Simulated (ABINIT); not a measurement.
# A GW chain in ABINIT: Be2C (Fm-3m), part 3 of 3

How does a plane-wave GW calculation on Be2C (Fm-3m) run from the first input to the gap?

ABINIT 10.8.3; PBE and many-body steps on it, plane waves. Known limits of the many-body steps: not at the basis limit; coarse k mesh.

So far. Step 4 (Empty states on the mesh, 4×4×4 mesh, 25 bands): On this mesh the gap is 1.174 eV. Step 5 (Screening, 4×4×4 mesh, 21 bands, screening to 108.8 eV): Local fields lower ε∞ by 9 %. On a Γ-centred mesh this coarse the value itself is usually too large, while a short band sum pulls it down.

The database entry behind the starting cell differs from later determinations by our own check (0.1 to 0.3 % short, probably kX units), so it need not match the best structure at ambient conditions.

## (6) Self-energy, 4×4×4 mesh, 21 bands, screening to 108.8 eV

The self-energy is evaluated for the states that the input lists, and the levels follow from it, in one-shot runs by the linearised quasiparticle equation.

This step: G0W0 on PBE, plane waves, norm-conserving pseudopotentials.

Input file run.abi:

```
acell 3*1.0 Angstrom
rprim 
  -0.000000000000 2.165000000000 2.165000000000
  2.165000000000 -0.000000000000 2.165000000000
  2.165000000000 2.165000000000 -0.000000000000
ntypat 2
znucl 4 6
natom 3
typat 1 1 2
xred 
  0.250000000000 0.250000000000 0.250000000000
  0.750000000000 0.750000000000 0.750000000000
  0.000000000000 0.000000000000 0.000000000000
pp_dirpath "pseudos"
pseudos "Be.upf, C.upf"
ecut 38
ngkpt 4 4 4
nshiftk 1
shiftk 0 0 0
kptopt 1
chksymbreak 0
istwfk *1
occopt 1
irdwfk 1
optdriver 4
nband 21
gwcalctyp 0
ecutsigx 38
symsigma 1
nkptgw 2
kptgw 
  0.0000000000 0.0000000000 0.0000000000
  0.5000000000 0.5000000000 0.0000000000
bdgw 
  4 9
  5 8
ecuteps 4
irdscr 1
ppmodel 1
indata_prefix "in"
outdata_prefix "out"
tmpdata_prefix "tmp"
```

Started as:

```sh
> OMP_NUM_THREADS=1 mpirun -n 4 abinit run.abi > log
```

Numbers of over 12 decimals in the logs are rounded to 6 here.

The log of the run:

```text
.Version 10.8.3 of ABINIT. v10.8.2 released Aug 2026.

 Symmetries : space group Fm -3 m (#225); Bravais cF (face-center cubic)
[... echo of the input left out ...]
== DATASET  1 ==================================================================
-   mpi_nproc: 4, omp_nthreads: 1 (-1 if OMP is not activated)

--- !DatasetInfo
iteration_state: {dtset: 1, }
dimensions: {natom: 3, nkpt: 8, mband: 21, nsppol: 1, nspinor: 1, nspden: 1, mpw: 1540, }
cutoff_energies: {ecut:  38.0, pawecutdg:  -1.0, }
electrons: {nelect:   1.20000000E+01, charge:   0.00000000E+00, occopt:   1.00000000E+00, tsmear:   1.00000000E-02, }

 SIGMA: Calculation of the GW corrections

 Based on a program developped by R.W. Godby, V. Olevano, G. Onida, and L. Reining.
 Incorporated in ABINIT by V. Olevano, G.-M. Rignanese, and M. Torrent.
.Using double precision arithmetic ; gwpc =  8

[... cell and pseudopotentials left out ...]
--------------------------------------------------------------------------------

 ==== K-mesh for the wavefunctions ====
 Number of points in the irreducible wedge :     8
[... list of points left out ...]
 Together with 48 symmetry operations and time-reversal symmetry
 yields    64 points in the full Brillouin Zone.

 ==== Q-mesh for screening function ====
 Number of points in the irreducible wedge :     8
[... list of points left out ...]
 Together with 48 symmetry operations and time-reversal symmetry
 yields    64 points in the full Brillouin Zone.

 vcoul_init : cutoff-mode = AUXILIARY_FUNCTION
 q-points for optical limit:   1
     1)      0.000010    0.000020    0.000030
 setmesh: FFT mesh size selected  =    36x   36x   36
          total number of points  =        46656

 Number of electrons calculated from density =   12.0000; Expected =   12.0000
 average of density, n =  0.087616
 r_s =    1.3967
 omega_plasma =   28.5526 [eV]

 === KS Band Gaps ===
  >>>> For spin  1
   Minimum direct gap =   4.1717 [eV], located at k-point      :   0.0000  0.0000  0.0000
   Fundamental gap    =   1.1744 [eV], Top of valence bands at :   0.0000  0.0000  0.0000
                                       Bottom of conduction at :   0.5000  0.5000  0.0000
 SIGMA fundamental parameters:
 PLASMON POLE MODEL  1
 number of plane-waves for SigmaX                 1471
 number of plane-waves for SigmaC and W             59
 number of plane-waves for wavefunctions          1471
 number of bands                                    21
 number of independent spin polarizations            1
 number of spinorial components                      1
 number of k-points in IBZ                           8
 number of q-points in IBZ                           8
 number of symmetry operations                      48
 number of k-points in BZ                           64
 number of q-points in BZ                           64
 number of frequencies for dSigma/dE                 9
 frequency step for dSigma/dE [eV]                0.25
 number of omega for Sigma on real axis              0
 max omega for Sigma on real axis  [eV]           0.00
 zcut for avoiding poles [eV]                     0.10

 EPSILON^-1 parameters (SCR file):
 dimension of the eps^-1 matrix on file             59
 dimension of the eps^-1 matrix used                59
 number of plane-waves for wavefunctions          1471
 number of bands                                    21
 number of q-points in IBZ                           8
 number of frequencies                               2
 number of real frequencies                          1
 number of imag frequencies                          1

 matrix elements of self-energy operator (all in [eV])

 Perturbative Calculation

--- !SelfEnergy_ee
iteration_state: {dtset: 1, }
kpoint     : [   0.000,    0.000,    0.000, ]
spin       : 1
KS_gap     :    4.172
QP_gap     :    5.140
Delta_QP_KS:    0.968
data: !SigmaeeData |
     Band     E0 <VxcDFT>   SigX SigC(E0)      Z dSigC/dE  Sig(E)    E-E0       E
        4   8.015 -15.028 -17.183   2.563   0.809  -0.237 -14.698   0.330   8.345
        5   8.015 -15.028 -17.183   2.563   0.809  -0.237 -14.698   0.330   8.345
        6   8.015 -15.028 -17.183   2.563   0.809  -0.237 -14.698   0.330   8.345
        7  12.187 -11.931  -6.659  -3.708   0.830  -0.205 -10.633   1.298  13.485
        8  12.187 -11.931  -6.659  -3.708   0.830  -0.205 -10.633   1.298  13.485
        9  12.187 -11.931  -6.659  -3.708   0.830  -0.205 -10.633   1.298  13.485

--- !SelfEnergy_ee
iteration_state: {dtset: 1, }
kpoint     : [   0.500,    0.500,    0.000, ]
spin       : 1
KS_gap     :    5.895
QP_gap     :    6.850
Delta_QP_KS:    0.954
data: !SigmaeeData |
     Band     E0 <VxcDFT>   SigX SigC(E0)      Z dSigC/dE  Sig(E)    E-E0       E
        5   3.294 -13.356 -17.222   3.620   0.793  -0.261 -13.551  -0.195   3.099
        6   3.294 -13.356 -17.222   3.620   0.793  -0.261 -13.551  -0.195   3.099
        7   9.189 -11.110  -6.719  -3.476   0.830  -0.205 -10.351   0.759   9.948
        8  13.803 -12.523  -6.887  -4.139   0.824  -0.214 -11.290   1.233  15.036

== END DATASET(S) ==============================================================
================================================================================

 -outvars: echo values of variables after computation  --------
           etotal      0.0000000000E+00
            nband          21
             nkpt           8
          spgroup         225
 [... the other variables as echoed above ...]

 Calculation completed.
```

It took 2.8 s on 4 MPI ranks of Intel Xeon Platinum 8488C (Sapphire Rapids), shared host; peak memory 0.12 GiB; 10 s of CPU time.

Numbers from this step:

```
G0W0 gap on the points computed              : 1.603 eV
starting gap on the mesh                     : 1.174 eV
k of the valence top                         : 0, 0, 0
k of the conduction bottom                   : 0.5, 0.5, 0
Z at the valence top                         : 0.809
Z at the conduction bottom                   : 0.83
least direct G0W0 gap on the computed points : 5.140 eV
```

The gap on the mesh goes from 1.17 eV to 1.60 eV, a correction of +0.43 eV.

Limits: finite bands, cutoff and mesh; coarse k mesh. v1 is the top filled band, c1 the lowest empty one. The levels before and after the correction (eV, zero at the valence-band top of each column):

|  | conduction bottom | valence top |
| --- | --- | --- |
| Kohn-Sham | 1.17 | 0.00 |
| G0W0 | 1.60 | 0.00 |

|  | level | energy (eV) |
| --- | --- | --- |
| Kohn-Sham | Γ v3-v1 | 0.000 |
| Kohn-Sham | Γ c1-c3 | 4.172 |
| Kohn-Sham | (0.5 0.5 0) v2-v1 | -4.721 |
| Kohn-Sham | (0.5 0.5 0) c1 | 1.174 |
| Kohn-Sham | (0.5 0.5 0) c2 | 5.788 |
| G0W0 | Γ v3-v1 | 0.000 |
| G0W0 | Γ c1-c3 | 5.140 |
| G0W0 | (0.5 0.5 0) v2-v1 | -5.246 |
| G0W0 | (0.5 0.5 0) c1 | 1.603 |
| G0W0 | (0.5 0.5 0) c2 | 6.691 |

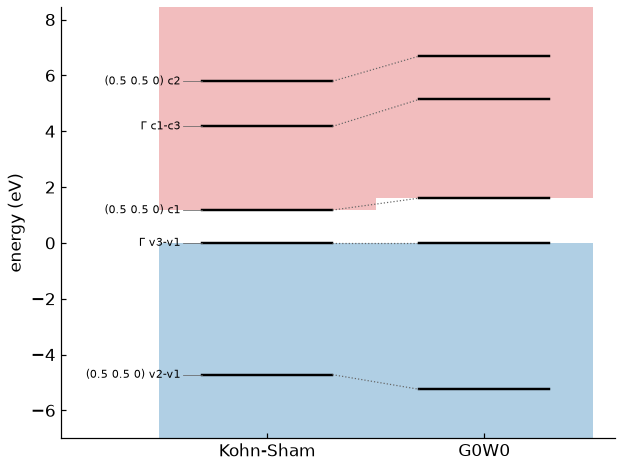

Levels before and after the correction. Shaded: valence and conduction bands.

## (7) Where the time went

Times are wall times on 4 MPI ranks of Intel Xeon Platinum 8488C (Sapphire Rapids), shared host, good to a factor of about two.

| step | time | share | memory (GiB) |
| --- | --- | --- | --- |
| ground state | 6.9 s | 33 % | 0.31 |
| bands along the symmetry lines | 5.4 s | 26 % | 0.28 |
| empty states on the mesh | 2.7 s | 13 % | 0.08 |
| screening | 3.1 s | 15 % | 0.38 |
| self-energy | 2.8 s | 13 % | 0.12 |

## (8) What came out

```json
{"PBE gap": "1.17 eV, indirect", "G0W0 gap on the mesh": "1.60 eV", "GW settings": "4×4×4 mesh, 21 bands, screening to 108.8 eV, Godby-Needs plasmon pole", "known limits": "not at the basis limit; coarse k mesh"}
```

In words: G0W0 moves the gap on the mesh from 1.17 eV to 1.60 eV (+0.43 eV), with Z of 0.81 and 0.83 at the edges. Local fields lower the RPA ε∞ on this mesh from 9.01 to 8.24; a Γ-centred mesh this coarse tends to raise both, most where the direct gap is narrow, while a short band sum lowers them. Only 2 of the mesh's irreducible points were corrected, so a valley elsewhere could overtake. Bands and cutoff are finite, so the gap is not at the basis limit. The miss can reach some tenths of an eV and take either sign; the mesh is an error of its own. In the G0W0 run levels were corrected at 2 k points alone, so a gap called «on the mesh» is the least over those, and an edge elsewhere would be missed. The 4×4×4 mesh is coarse for this cell, which bears on the long-range parts of exchange and screening.

[Paths, hosts, dates, memory and timing lines, banners, echoed tables and standing remarks are left out of the program output.]

[Logs are printed without paths, hosts, clocks, repeated set-up lines and the standing remarks that a program may print on its own settings, such as how far it seeks lower states.]

[Runs of the session that timed out or met a known fault of the program may be left out.]

[Hosts, paths, dates, database ids (printed as entryN), source tags and the programs' standing remarks are cut or masked in the printed files.]

[G0W0 gaps are taken among the corrected bands and points alone; a level outside them can change the order at an edge.]

[Where the unnamed code stands beside ABINIT at settings called matched, ABINIT's density can come from a denser mesh and the files from another edition; pairs whose starting gaps differed by over 0.03 eV were left out, so agreement reads better than it is.]
